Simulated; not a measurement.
## GaP: second-harmonic generation and kin

Aim: the second-order susceptibility of GaP, which has no centre of inversion.

Calculated with an electronic-structure code; DFT, PBE, plane-wave PAW, default files, scalar-relativistic, independent-particle optical response without local fields.

### Step 1. Set-up

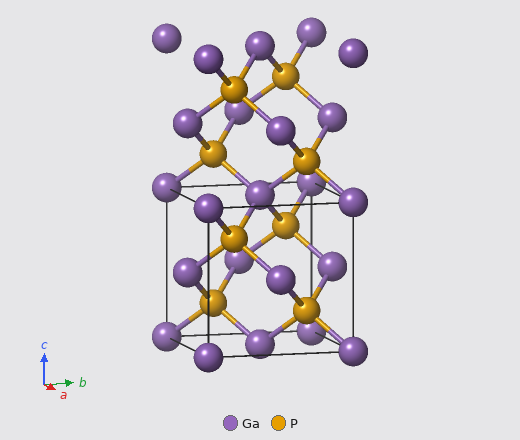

Start, viewed slightly off an axis; gallium purple, phosphorus orange. 1×1×2 cells are drawn. This picture shows the conventional cell, with its axes. Bonds to atoms that aren't drawn are left out. Some periodic images of atoms are drawn too.

### Step 2. Ground state and bands

The self-consistent density comes first; it also tells whether there is a gap, which decides the occupations and the need for a Drude term.

This step: DFT, PBE, plane-wave PAW, default files, scalar-relativistic, ground state.

File input.yaml:

```yaml
crystal:
  lattice:
    - [0.0, 2.72525, 2.72525]
    - [2.72525, 0.0, 2.72525]
    - [2.72525, 2.72525, 0.0]
  atoms:
    - { symbol: Ga, position: [0.0, 0.0, 0.0] }
    - { symbol: P, position: [0.75, 0.75, 0.75] }
kpoints:
  mp_grid: { grid: [7, 7, 7] }
  band_path:
    path:
      - [[0.0, 0.0, 0.0], [0.5, 0.0, 0.5], [0.5, 0.25, 0.75], [0.375, 0.375, 0.75], [0.0, 0.0, 0.0], [0.5, 0.5, 0.5], [0.625, 0.25, 0.625], [0.5, 0.25, 0.75], [0.5, 0.5, 0.5], [0.375, 0.375, 0.75]]
      - [[0.625, 0.25, 0.625], [0.5, 0.0, 0.5]]
    npoints: 6
scf:
  occupations: { method: fermi_dirac, width: 0.05 }
  n_extra_bands: 6
hamiltonian:
  xc: pbe
  pseudopotentials: { kind: paw }
output:
  forces: true
  stress: true
  populations: true
  write_bands: true
  write_density: true
  write_potential: true
  elf: true
  volumetric_format: npy
```

Launch:

```bash
$ dft run input.yaml --threads 4 --pin off --max-ram 8192MiB --backend cpu --events-out ev --progress --plain --runs-dir out
```

Numbers of over 12 decimals in the logs are rounded to 6 here.

The program printed:

```text
[...]
Crystal: 2 atoms, lattice volume = 40.481 Å³
Basis set: ecut = 420 eV, 749 PW (Γ), exchange–correlation on 54×54×54 points (8 copies of the dense FFT grid, shifted against one another)
Bands: 15, of which v1, the nominal top of the filled ones, is band 9 counted from 1 (8 counted from 0)
[...]
Space group: F-43m (ITA 216), of the structure as read, at distance tolerance 3.4e-5 Å
k-points: 20 of 343 (time reversal used)
[...]
preconditioner: auto → none  [insulator: Δε(μ)=1.580 eV  Ē_g=17.205 eV  σ=0.050 eV  W_gap=1.00  n_scr=14 (ndim 8)  ℏωp=24.8 eV  f_vac=0.011  D(μ)=0.00/eV (n_scr^D=0)  ε∞_Penn≈3.1]
[...]
SCF 1 converged in 7 iterations: F = -4539.544218 eV  dr2 = 4.63e-8
[...]
SCF converged after 7 iterations
Free energy (F): -4539.544218 eV
[...]
Fermi energy:    7.863518 eV
[...]
```

It took 1.6 s on 4 threads of Arm Neoverse V1, shared host; peak memory 0.31 GiB.

Read-outs, printed or worked out from the files:

| Item | Value |
| --- | --- |
| free energy | -4539.5442 eV |
| Fermi energy | 7.864 eV |
| gap by band count | 1.591 eV |
| electrons | 18 |
| symmetry operations | 24 |
| pressure | 2.510 GPa |
| volume | 40.48 Å³ |
| gap on the path | 1.592 eV |
| least direct gap on the path | 1.828 eV |

There is a gap, 1.59 eV on the path. The cell is left with a pressure of 2.5 GPa, as it stands unrelaxed at this level.

### Step 3. Spectrum

With the density converged, the vertical transitions are summed over the zone.

This step: DFT, PBE, plane-wave PAW, default files, scalar-relativistic, independent-particle optical response without local fields.

input.yaml, the sections that differ from step 2:

```yaml
kpoints:
  mp_grid: { grid: [7, 7, 7] }
scf:
  occupations: { method: fixed }
output:
  optics:
    e_range: [0, 22]
    de: 0.05
    sigma: 0.2
    nscf_kmesh: { grid: [12, 12, 12] }
    bands: { spectra_wanted_up_to: 22 }
# crystal, hamiltonian: as in step 2
```

The program printed:

```text
[...]
Crystal: 2 atoms, lattice volume = 40.481 Å³
Basis set: ecut = 420 eV, 749 PW (Γ)
Bands: 13, of which v1, the nominal top of the filled ones, is band 9 counted from 1 (8 counted from 0)
Symmetry: 24 space group operations
[...]
k-points: 20 of 343 (time reversal used)
[...]
SCF iter   1: F=—  HF=-4539.545166 eV  |F-HF|=—  |Δ(HF+E_count)|=         —  Δρ=1.51e-3  dr2=1.18e-3  ethr=1.77e-3  ⟨swp⟩=5.0  Hψ=1374  notcnv=0  defer=35
[...]
SCF iter   9: F=-4539.544212 eV  HF=-4539.544212 eV  |F-HF|=9.09e-12  |Δ(HF+E_count)|=  2.91e-11  Δρ=2.00e-7  dr2=7.62e-12  ethr=1.00e-12  ⟨swp⟩=6.4  Hψ=1364  notcnv=0
SCF 1 converged in 9 iterations: F = -4539.544212 eV  dr2 = 7.62e-12
[...]
NSCF: frozen V_eff on 72 k-points
[...]
output.optics: what the bands over the 34 summed would add to eps1, eps2 and the energy-loss function is held between a lower and an upper bound (7 Lanczos steps). eps1, eps2 and their loss function (loss_summed_bands) are given on every row as the summed bands alone make them. Along an axis, on a row where the two bounds hold the loss function to about 1 % of the greater of itself and 0.5 % of |1/eps|, its cell (loss_completed) is given, with the completed eps1 and eps2 that it is formed of (a cell that is left empty reads nan in the table and null in the record). The two bounds hold it so along every axis on all 441 rows up to 22.000 eV. [rest of the remark cut]
SCF converged after 9 iterations
Free energy (F): -4539.544212 eV
[...]
Internal energy: -4539.544212 eV  (E = F + TS)
E sigma→0 (E₀):  -4539.544212 eV
Fermi energy:    7.087828 eV
[...]
--- Band table (eV; the first three rows and the last of 20) ---
  k-point 0: bands = [... 5 lower, -5.4049, 7.0878, 7.0878, 7.0878, 8.9157, 10.9716, 10.9716, 10.9716]
  k-point 1: bands = [... 5 lower, -5.1414, 5.1360, 6.7992, 6.7992, 9.5384, 11.4059, 11.4059, 11.7779]
  k-point 2: bands = [... 5 lower, -4.4115, 2.6147, 6.3116, 6.3116, 9.1263, 11.8835, 11.8835, 14.0040]
  k-point 19: bands = [... 5 lower, -2.4562, 0.6014, 3.2078, 4.2914, 10.6250, 12.4021, 13.4391, 14.1338]
```

Wall time 8.3 s (4 threads); peak memory 0.58 GiB; 31 s of CPU time.

The column dr2 measures how far the density is from self-consistency, as an energy; F and HF (Harris–Foulkes) agree once it is small.

This step gave:

| Property | Result |
| --- | --- |
| electronic dielectric constant ε∞, mean over x, y and z (by symmetry where fewer were run) | 10.90 |
| absorption onset, first axis (α over 10⁴ cm⁻¹, or the direct gap if that lies higher) | 1.903 eV |
| main peak of Im epsilon, first axis | 4.480 eV |
| centre of weight of the strongest loss peak in the window | 15.97 eV |
| photocurrent from vertical transitions in a film 500 nm thick on a perfect mirror (two passes), AM1.5G, no front reflection, all carriers collected | 16.75 mA/cm² |
| least direct gap on the mesh | 1.828 eV |
| bands summed | 34 |
| spectra valid up to | 33.75 eV |
| program's estimate of the k-sum error in Im epsilon | 0.09 % |
| electrons in the f-sum | 9.008 |

The Im ε, any direction has structure finer than the step of the table below, so its rows give means over 1 eV, whole bins alone (the curve runs from 0 to 22 eV). Peaks (eV: height): 4.5: 34.1.

The Im ε, any direction by photon energy; means over each step:

| photon energy (eV) | Im ε, any direction |
| --- | --- |
| 1 | 1.6e-4 |
| 2 | 0.692 |
| 3 | 9.86 |
| 4 | 19.7 |
| 5 | 17.9 |
| 6 | 10.1 |
| 7 | 4.73 |
| 8 | 2.72 |
| 9 | 2.16 |
| 10 | 1.42 |
| 11 | 0.906 |
| 12 | 0.612 |
| 13 | 0.437 |
| 14 | 0.323 |
| 15 | 0.226 |
| 16 | 0.191 |
| 17 | 0.230 |
| 18 | 0.193 |
| 19 | 0.225 |
| 20 | 0.199 |
| 21 | 0.149 |

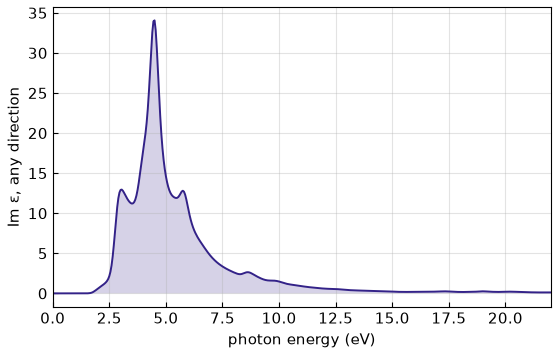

Im ε, any direction, plotted against photon energy.

### Step 4. Second-order susceptibility

Perturbation theory gives the static χ(2) as a third derivative of the energy, with local fields and without empty bands; it vanishes with a centre of inversion.

This step: DFT, PBE, plane-wave PAW, default files, scalar-relativistic, static second-order response by perturbation theory.

input.yaml, the sections that differ from step 3:

```yaml
dielectric:
  raman: true
# crystal, kpoints, scf, hamiltonian: as in step 3
# output: removed
```

The program printed:

```text
[...]
Crystal: 2 atoms, lattice volume = 40.481 Å³
Basis set: ecut = 420 eV, 749 PW (Γ), exchange–correlation on 54×54×54 points (8 copies of the dense FFT grid, shifted against one another)
Bands: 13, of which v1, the nominal top of the filled ones, is band 9 counted from 1 (8 counted from 0)
[...]
k-points: 64 of 343 (irreducible under 4 space group operations, time reversal used)
[...]
SCF 1 converged in 8 iterations: F = -4539.544218 eV  dr2 = 5.31e-11
[...]
DFPT response loops at Γ: preconditioner auto → none (the input reference at scf.mixing.eps_inf says where Resta's filter doesn't serve); β = 0.50; Broyden in place of MSR1
[...]
Bands: 10, of which v1, the nominal top of the filled ones, is band 9 counted from 1 (8 counted from 0)
k-points: 110
[...]
SCF 1 converged in 7 iterations: F = -4539.548952 eV  dr2 = 2.94e-12
[...]
SCF converged after 8 iterations
Free energy (F): -4539.544218 eV
[...]
Fermi energy:    7.087827 eV
[...]
ε∞ (high-frequency dielectric tensor):
[...]
solved inside a basis spanned on kpoints, on 10×10×10 k-points transformed towards the longest dipole: ε∞ is read to err by 2.9e-2, Z* by 1.4e-2 e (field_mesh: kpoints solves on kpoints); Z* is corrected for what the basis lacks
[...]
```

Elapsed: 69 s, on 4 threads; peak memory 0.88 GiB; 4.4 min of CPU time.

Read-outs, printed or worked out from the files:

| Property | Result |
| --- | --- |
| largest chi(2) component at low energy | 112.7 pm/V |

Static second-order susceptibility; symmetry ties some of these components together. Chi2, by row:

| component | χ(2) (pm/V) | d (pm/V) |
| --- | --- | --- |
| xyz | -112.7 | -56.37 |

### Step 5. What came out

```yaml
gap_on_the_path: 1.59 eV
least_direct_gap_on_the_path: 1.83 eV
electronic_dielectric_constant_eps_infinity_mean_over_x_y_and_z_by_symmetry_where_fewer_were_run_independent_particles: 10.9
absorption_onset_first_axis_alpha_over_1e4_cm_minus1_or_the_direct_gap_if_that_lies_higher: 1.90 eV
main_peak_of_im_epsilon_first_axis: 4.48 eV
centre_of_weight_of_the_strongest_loss_peak_in_the_window_first_axis: 16.0 eV
photocurrent_from_vertical_transitions_in_a_film_500_nm_thick_on_a_perfect_mirror_two_passes_am1p5g_no_front_reflection_all_carriers_collected: 16.8 mA/cm²
largest_chi_2_component_at_low_energy_second_order_susceptibility: 113 pm/V
```

What this shows: The largest component at low energy is 113 pm/V. In the base spectrum excitons and phonon-assisted transitions are missing, and so are local fields; PBE gaps are as a rule too small, which pulls the onset down and ε∞ up. In the base run ε includes the program's bounded estimate of what the bands above those summed add.

[Logs are printed without paths, hosts, clocks, repeated set-up lines and the standing remarks that a program may print on its own settings, such as how far it seeks lower states.]

[Hosts, paths, dates, database ids (printed as entryN), source tags and the programs' standing remarks are cut or masked in the printed files.]
